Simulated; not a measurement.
CH$_{5}$Cl$_{2}$NSi: nudged elastic band

CH$_{5}$Cl$_{2}$NSi, computed with RKS PBE0-D4/def2-SVP.

Figures and captions count atoms from 1; the log counts them from 0 in places.

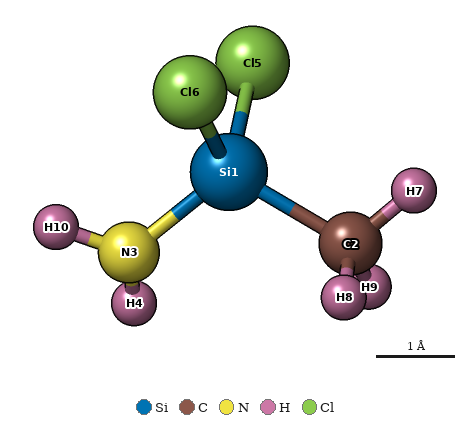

Figure 1. The structure as given in the input (ball-and-stick view, seen at a tilt; atoms are numbered from 1 in the order of the input).

## Key numbers

- outcome: converged
- barrier, forward: 3.581 eV
- barrier, backward: 0.887 eV
- dipole moment (one image of the band): 2.00 D
- hardware: 8 threads of Arm Neoverse V1, 23 GiB of memory available, shared host
- wall time: 1.9 min (CPU time 13 min)
- peak memory: 0.51 GiB

## Input
```yaml
crystal:
  periodic: [false, false, false]
  atoms:
    - {symbol: Si, position_ang: [-0.433968, 0.380476, 0.057719]}
    - {symbol: C, position_ang: [1.355087, 0.130263, 0.433378]}
    - {symbol: N, position_ang: [-1.137861, -1.022624, -0.588946]}
    - {symbol: H, position_ang: [-0.720473, -1.465585, -1.392566]}
    - {symbol: Cl, position_ang: [-0.587062, 2.028977, -1.178040]}
    - {symbol: Cl, position_ang: [-1.503681, 0.829494, 1.747052]}
    - {symbol: H, position_ang: [1.791525, 1.044151, 0.839472]}
    - {symbol: H, position_ang: [1.477509, -0.676556, 1.158481]}
    - {symbol: H, position_ang: [1.899811, -0.129613, -0.478116]}
    - {symbol: H, position_ang: [-2.140885, -1.118983, -0.598333]}
basis:
  gaussian: {orbitals: def2-SVP}
hamiltonian: {xc: pbe0, dispersion: d4}
neb:
  images: 5
  climbing: true
  max_iterations: 40
  initial_path: idpp
  final_atoms:
    - {symbol: Si, position_ang: [-1.631478, 0.572191, -0.024175]}
    - {symbol: C, position_ang: [1.717702, -0.392423, 0.244152]}
    - {symbol: N, position_ang: [-2.165926, -0.785199, -0.627213]}
    - {symbol: H, position_ang: [0.894218, -1.019054, -0.102203]}
    - {symbol: Cl, position_ang: [-1.072044, 2.308800, -0.901459]}
    - {symbol: Cl, position_ang: [-1.465771, 0.782133, 1.962961]}
    - {symbol: H, position_ang: [1.589627, 0.632269, -0.107750]}
    - {symbol: H, position_ang: [1.749235, -0.401692, 1.332955]}
    - {symbol: H, position_ang: [2.653343, -0.786137, -0.152007]}
    - {symbol: H, position_ang: [-2.268906, -0.910888, -1.625160]}
```

Launched with:
```bash
dft run in.yaml --threads 8 --pin off --events-out ev --progress --plain --max-ram 19148MiB
```

## Log
```
Functional definition: PBE0
  name "PBE0"
  cite "Adamo & Barone, J. Chem. Phys. 110, 6158 (1999) doi:10.1063/1.478522"
  cite "Perdew, Burke & Ernzerhof, Phys. Rev. Lett. 77, 3865 (1996) doi:10.1103/PhysRevLett.77.3865"
  parent pbe
  parameter a = 0.25
  parameter kappa = 0.804
  parameter beta = 0.06672455060314922
  exchange = (1 - a)*pbe_x(kappa = kappa, mu = beta*pi^2/3) + a*exact_x
  correlation = pbe_c(beta = beta)
1110 factors; integrals over basis functions are off by at most 3.4e-4 eV
mean field evaluation 1: about -35500.9102 eV, gradient 6.1e1 eV
mean field evaluation 2: about -35495.9995 eV, gradient 7.4e1 eV
mean field evaluation 4: about -35508.8696 eV, gradient 2.6e0 eV
mean field evaluation 8: about -35508.8969 eV, gradient 7.4e-2 eV
mean field evaluation 16: about -35508.8969 eV, gradient 5.9e-5 eV
mean field -35508.89694132 eV, -1304.9278937988 hartree, gradient 5.9e-5 eV, S^2 0.000000; 0 other end points of the search recorded, 0 dependent functions left out
the calculation of the forces begins
reference -35508.89696641 eV, -1304.9278947206 hartree; 33, 33 occupied and 74, 74 virtual orbitals, 1110 factors
1110 factors; integrals over basis functions are off by at most 9.7e-4 eV
mean field evaluation 32: about -35506.2251 eV, gradient 3.6e-5 eV
mean field -35506.22514684 eV, -1304.8297071624 hartree, gradient 3.7e-5 eV, S^2 0.000000; 0 other end points of the search recorded, 0 dependent functions left out
[... from here on the field's lines of each further geometry are left out, up to the last ...]
WARN: NEB end point (image 0): max|allowed force component| = 3.031e-1 eV/Å (the criterion of neb.relax_end_points is 1.000e-2). That is over neb.f_tol: it is no minimum, so the barrier can be far off. Relax it first
WARN: NEB end point (image 6): max|allowed force component| = 3.899e-1 eV/Å (the criterion of neb.relax_end_points is 1.000e-2). That is over neb.f_tol: it is no minimum, so the barrier can be far off. Relax it first
NEB iter   1: max|band force component| = 4.660e0 eV/Å  barrier→ = 7.1845 eV  barrier← = 4.4902 eV  Δτ_max = 0.2000 Å  (197 SCF iters)
NEB iter   2: max|band force component| = 3.789e0 eV/Å  barrier→ = 5.3608 eV  barrier← = 2.6665 eV  Δτ_max = 0.2000 Å  (150 SCF iters)
NEB iter   3: max|band force component| = 3.619e0 eV/Å  barrier→ = 4.3535 eV  barrier← = 1.6592 eV  Δτ_max = 0.2000 Å  (146 SCF iters)
NEB iter   4: max|band force component| = 9.482e0 eV/Å  barrier→ = 3.7117 eV  barrier← = 1.0174 eV  Δτ_max = 0.1010 Å  (144 SCF iters)
NEB iter   5: max|band force component| = 7.903e-1 eV/Å  barrier→ = 3.2405 eV  barrier← = 0.5462 eV  Δτ_max = 0.1408 Å  (144 SCF iters)
NEB iter   6: max|band force component| = 2.440e0 eV/Å  barrier→ = 3.5106 eV  barrier← = 0.8163 eV  CI = image 3  Δτ_max = 0.2000 Å  (142 SCF iters)
NEB iter   7: max|band force component| = 1.043e0 eV/Å  barrier→ = 3.6344 eV  barrier← = 0.9400 eV  CI = image 3  Δτ_max = 0.1404 Å  (137 SCF iters)
NEB iter   8: max|band force component| = 5.755e-1 eV/Å  barrier→ = 3.6774 eV  barrier← = 0.9831 eV  CI = image 3  Δτ_max = 0.0593 Å  (133 SCF iters)
NEB iter   9: max|band force component| = 2.681e-1 eV/Å  barrier→ = 3.6461 eV  barrier← = 0.9518 eV  CI = image 3  Δτ_max = 0.0617 Å  (133 SCF iters)
NEB iter  10: max|band force component| = 2.408e-1 eV/Å  barrier→ = 3.6232 eV  barrier← = 0.9289 eV  CI = image 3  Δτ_max = 0.0998 Å  (130 SCF iters)
NEB iter  11: max|band force component| = 2.485e-1 eV/Å  barrier→ = 3.6035 eV  barrier← = 0.9092 eV  CI = image 3  Δτ_max = 0.0288 Å  (133 SCF iters)
NEB iter  12: max|band force component| = 2.836e-1 eV/Å  barrier→ = 3.5986 eV  barrier← = 0.9043 eV  CI = image 3  Δτ_max = 0.0144 Å  (127 SCF iters)
NEB iter  13: max|band force component| = 2.154e-1 eV/Å  barrier→ = 3.5955 eV  barrier← = 0.9011 eV  CI = image 3  Δτ_max = 0.0294 Å  (127 SCF iters)
NEB iter  14: max|band force component| = 1.701e-1 eV/Å  barrier→ = 3.5894 eV  barrier← = 0.8951 eV  CI = image 3  Δτ_max = 0.0583 Å  (127 SCF iters)
NEB iter  15: max|band force component| = 1.397e-1 eV/Å  barrier→ = 3.5834 eV  barrier← = 0.8891 eV  CI = image 3  Δτ_max = 0.0576 Å  (138 SCF iters)
NEB iter  16: max|band force component| = 2.581e-1 eV/Å  barrier→ = 3.5820 eV  barrier← = 0.8877 eV  CI = image 3  Δτ_max = 0.0226 Å  (131 SCF iters)
NEB iter  17: max|band force component| = 9.978e-2 eV/Å  barrier→ = 3.5810 eV  barrier← = 0.8867 eV  CI = image 3  Δτ_max = 0.0066 Å  (128 SCF iters)
NEB iter  18: max|band force component| = 5.571e-2 eV/Å  barrier→ = 3.5809 eV  barrier← = 0.8866 eV  CI = image 3  Δτ_max = 0.0065 Å  (111 SCF iters)
the calculation of the forces begins
reference -35506.22994097 eV, -1304.8298833437 hartree; 33, 33 occupied and 74, 74 virtual orbitals, 1111 factors
these checks for a lower state are left out or cut short: stability, starts, cluster_reference, orbital_swaps, neighbouring_geometries, increment
1110 factors; integrals over basis functions are off by at most 9.8e-4 eV
mean field -35505.34533308 eV, -1304.7973746031 hartree, gradient 1.5e-6 eV, S^2 0.000000; 0 other end points of the search recorded, 0 dependent functions left out
the calculation of the forces begins
reference -35505.34535821 eV, -1304.7973755267 hartree; 33, 33 occupied and 74, 74 virtual orbitals, 1110 factors
NEB iter  19: max|band force component| = 1.317e-2 eV/Å  barrier→ = 3.5809 eV  barrier← = 0.8866 eV  CI = image 3  CI's point: of a kind that is not told: the force calls were inconclusive, a negative curvature could not be distinguished from the path's own, the only one lies far off the path, or fixed occupations may fill a level only in part  Δτ_max = 0.0000 Å  (1015 SCF iters)
```

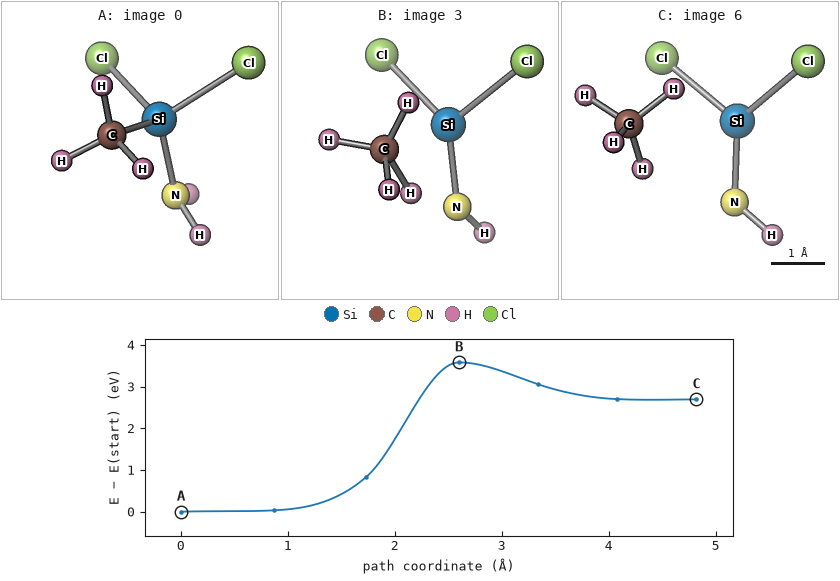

Figure 2. Images of the last band (counted from 0; ball-and-stick, seen at a tilt) above the energy along the path; the line is a cubic interpolation that uses the forces. The highest image is number 3, 3.581 eV above the start and 0.887 eV above the end (the climbing image); the end lies 2.694 eV above the start. The path is 4.82 Å long. The band converged in 19 iterations. The end points carry forces over 0.1 eV/Å, so they aren't fully relaxed minima and the barriers are approximate.

```
Total energy: -35505.56392125 eV, -1304.8054075702 hartree
Atom 0 at    -0.777871     0.513197     0.183063 Å, force     0.002448     0.003466     0.000774 eV/Å
Atom 1 at     1.171932    -0.337772     0.028419 Å, force    -0.011565    -0.007650    -0.008946 eV/Å
Atom 2 at    -1.413586    -0.710363    -0.658636 Å, force     0.001909    -0.003125    -0.002058 eV/Å
Atom 3 at     0.115800    -0.835811    -0.444433 Å, force     0.006115     0.001346     0.006427 eV/Å
Atom 4 at    -0.564058     2.444486    -0.530385 Å, force    -0.000321     0.001377    -0.000811 eV/Å
Atom 5 at    -0.857407     0.747014     2.231831 Å, force    -0.000687    -0.000102     0.001395 eV/Å
Atom 6 at     1.517458     0.708300     0.007573 Å, force     0.002001     0.000878     0.001626 eV/Å
Atom 7 at     1.444024    -0.813911     0.976866 Å, force    -0.000182     0.000332    -0.000096 eV/Å
Atom 8 at     1.715365    -0.803406    -0.812617 Å, force    -0.000447     0.003148     0.001004 eV/Å
Atom 9 at    -2.351656    -0.911733    -0.981580 Å, force     0.000728     0.000331     0.000686 eV/Å
Dipole moment:     0.383971    -0.144429    -0.068780 e Å
```

## The last band as extended XYZ (Å, eV, eV/Å)
```
10
Properties=species:S:1:pos:R:3:forces:R:3 image=0 energy=-35509.14476
Si   -0.4340    0.3805    0.0577    0.1738   0.0126   0.0349
C     1.3551    0.1303    0.4334   -0.1625   0.0225  -0.0333
N    -1.1379   -1.0226   -0.5889    0.0260  -0.1377   0.0711
H    -0.7205   -1.4656   -1.3926    0.1240  -0.1467  -0.2265
Cl   -0.5871    2.0290   -1.1780   -0.0213   0.2430  -0.1871
Cl   -1.5037    0.8295    1.7471   -0.1532   0.0703   0.2732
H     1.7915    1.0442    0.8395    0.1249   0.2434   0.1090
H     1.4775   -0.6766    1.1585    0.0403  -0.2162   0.1910
H     1.8998   -0.1296   -0.4781    0.1511  -0.0649  -0.2293
H    -2.1409   -1.1190   -0.5983   -0.3031  -0.0264  -0.0032
10
Properties=species:S:1:pos:R:3:forces:R:3 image=1 energy=-35509.11294
Si   -0.4660    0.4373    0.1383    0.0269  -0.0134   0.0010
C     1.3387    0.0550    0.3247    0.0200   0.0240   0.0137
N    -1.1971   -0.8785   -0.6502   -0.0030  -0.0136   0.0075
H    -0.5975   -1.5855   -1.0548   -0.0632  -0.0624  -0.0601
Cl   -0.7244    2.2229   -0.8869   -0.0037  -0.0254  -0.0251
Cl   -1.3256    0.7736    1.9914   -0.0208  -0.0056  -0.0171
H     1.9140    0.9775    0.4794    0.0372   0.0167   0.0469
H     1.4985   -0.6117    1.1850    0.0176  -0.0030  -0.0014
H     1.7210   -0.4391   -0.5824    0.0107   0.0428  -0.0012
H    -2.1615   -0.9516   -0.9446   -0.0218   0.0398   0.0358
10
Properties=species:S:1:pos:R:3:forces:R:3 image=2 energy=-35508.31043
Si   -0.5635    0.5119    0.1933    0.7117   0.0621   0.1813
C     1.2163   -0.1154    0.1702    0.0964   0.5202   0.2145
N    -1.2506   -0.7560   -0.6577    0.3031   0.0920   0.1515
H    -0.3297   -1.2141   -0.7346   -1.4834  -1.0927  -0.9480
Cl   -0.6761    2.3964   -0.6479   -0.1346  -0.0263  -0.0517
Cl   -1.0751    0.7791    2.1740   -0.2225   0.0180   0.0344
H     1.7468    0.8354    0.1528    0.7670   0.1941   0.2675
H     1.4465   -0.6707    1.0915    0.0720   0.1670   0.0586
H     1.6134   -0.6958   -0.6877   -0.5027   0.1785   0.0372
H    -2.1280   -1.0708   -1.0537    0.3929  -0.1130   0.0548
10
Properties=species:S:1:pos:R:3:forces:R:3 image=3 energy=-35505.56390
Si   -0.7779    0.5132    0.1831    0.0024   0.0035   0.0008
C     1.1719   -0.3378    0.0284   -0.0116  -0.0076  -0.0089
N    -1.4136   -0.7104   -0.6586    0.0019  -0.0031  -0.0021
H     0.1158   -0.8358   -0.4444    0.0061   0.0013   0.0064
Cl   -0.5641    2.4445   -0.5304   -0.0003   0.0014  -0.0008
Cl   -0.8574    0.7470    2.2318   -0.0007  -0.0001   0.0014
H     1.5175    0.7083    0.0076    0.0020   0.0009   0.0016
H     1.4440   -0.8139    0.9769   -0.0002   0.0003  -0.0001
H     1.7154   -0.8034   -0.8126   -0.0004   0.0031   0.0010
H    -2.3517   -0.9117   -0.9816    0.0007   0.0003   0.0007
10
Properties=species:S:1:pos:R:3:forces:R:3 image=4 energy=-35506.08996
Si   -1.0646    0.6353    0.2650   -0.4001   0.1217   0.0368
C     1.3120   -0.4816   -0.0904    0.1998  -0.1213  -0.0690
N    -1.8225   -0.5810   -0.3796   -0.4495   0.0539   0.3084
H     0.2800   -0.7753   -0.3751    0.2666   0.0554   0.1360
Cl   -0.5236    2.4833   -0.4439   -0.0540  -0.0020  -0.0480
Cl   -0.6797    0.6673    2.2625    0.0737  -0.0241  -0.0360
H     1.4975    0.6007   -0.0323   -0.0593  -0.0540  -0.0076
H     1.5594   -0.9579    0.8639    0.1439  -0.0557  -0.0251
H     1.8998   -0.8789   -0.9238    0.3203  -0.0506  -0.0130
H    -2.4582   -0.7118   -1.1461   -0.0414   0.0767  -0.2824
10
Properties=species:S:1:pos:R:3:forces:R:3 image=5 energy=-35506.44507
Si   -1.3045    0.7445    0.3904   -0.0520   0.0147   0.0159
C     1.4726   -0.6140   -0.1828    0.0339  -0.0140  -0.0083
N    -2.1976   -0.4084   -0.2317   -0.0581   0.0159   0.0250
H     0.4385   -0.8863   -0.4446    0.0331  -0.0234  -0.0055
Cl   -0.6081    2.5150   -0.3590   -0.0291  -0.0004  -0.0086
Cl   -0.7254    0.6251    2.3261   -0.0178   0.0066   0.0034
H     1.5811    0.4747   -0.0799    0.0112  -0.0127  -0.0077
H     1.7383   -1.0998    0.7642    0.0352  -0.0090  -0.0036
H     2.1308   -0.9612   -0.9891    0.0483  -0.0098   0.0009
H    -2.5256   -0.3895   -1.1933   -0.0049   0.0322  -0.0116
10
Properties=species:S:1:pos:R:3:forces:R:3 image=6 energy=-35506.45045
Si   -1.4141    0.8916    0.4416   -0.0249  -0.0362  -0.0704
C     1.5782   -0.7920   -0.2151   -0.0136   0.0165   0.0036
N    -2.3670   -0.1384   -0.2814   -0.1485  -0.2665   0.0422
H     0.5773   -1.1298   -0.4887   -0.2687  -0.0764  -0.0718
Cl   -0.5858    2.6297   -0.1842    0.1784   0.3316  -0.1150
Cl   -0.8747    0.5809    2.3475    0.1331  -0.0589   0.3899
H     1.6576    0.2904   -0.3262   -0.0023   0.2856  -0.0249
H     1.7857   -1.0676    0.8181    0.0470  -0.0711   0.2837
H     2.3048   -1.2675   -0.8733    0.1983  -0.1294  -0.1785
H    -2.6619    0.0026   -1.2382   -0.0988   0.0047  -0.2587
```

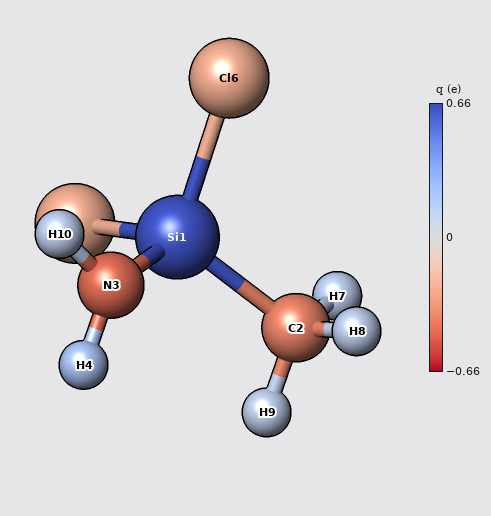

Figure 3. Mulliken charges, as the colour of each atom (ball-and-stick view, seen at a tilt; atoms are numbered from 1 in the order of the input; Mulliken charges depend strongly on the basis). By element: Si +0.63, C −0.38, N −0.45, H +0.11 to +0.21 and Cl −0.24 e.
